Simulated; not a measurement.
# Density of states of LaScO₃

LaScO₃, orthorhombic, space group Pnma (No. 62); a = 5.791 Å, b = 8.095 Å and c = 5.680 Å. Computed with RPBE (a plane-wave cutoff of 420 eV and 4 × 4 × 4 k-points); the density of states was taken on 6 × 6 × 8 k-points. The curves are smoothed (Gaussian, σ = 0.1 eV). Zero is the top of the valence band.

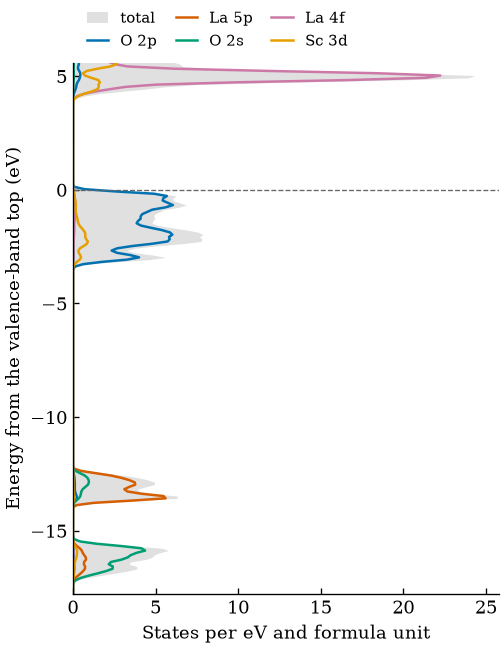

**How wide is the gap?** About 4.0 eV.

**Where in the plot is the highest peak of filled states, and what makes it?** Near −2.0 eV; mainly O 2p (77 %).

**Which shell makes up most of the top of the valence band?** Mainly O 2p (89 %), counted over the uppermost 1 eV.

**Which shell gives the states between −17.2 and −15.5 eV, and how many electrons per formula unit do they hold?** Mostly O 2s (69 %) with La 5p (14 %); 6 electrons.

RPBE as a rule gives too small a gap. Empty 4f states come out too low at this level.

Measured cost: 78 s on 4 threads of Arm Neoverse V2, shared host (SCF, bands and DOS, RPBE, LaScO3, 20 atoms, k-mesh 4×4×4, cutoff 420 eV, dense mesh 6×6×8).
